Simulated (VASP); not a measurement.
# Band structure of AlNb₂C, by element

AlNb₂C (space group P6₃/mmc, No. 194); a = 3.123 Å and c = 13.938 Å. An r²SCAN calculation by VASP (11 × 11 × 3 k-points). The size of the dots shows how much of each state lies on each element, as shares of the weight projected on atoms.

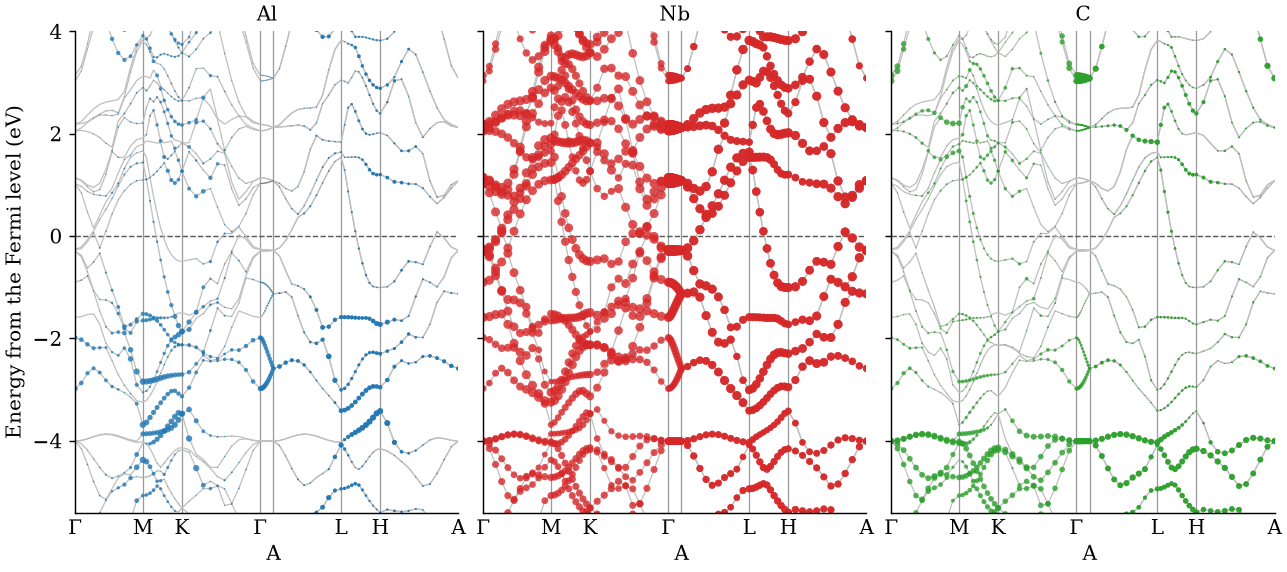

Within 0.3 eV of the Fermi level the states on these lines have 98 % of their weight on Nb, 1 % on C and 1 % on Al.

The run (VASP, SCF and bands, r2SCAN, Nb2AlC, 8 atoms, k-mesh 11×11×3, cutoff 520 eV) took 12 min on 8 MPI ranks of AMD EPYC 7R13 (Zen 3), shared host.
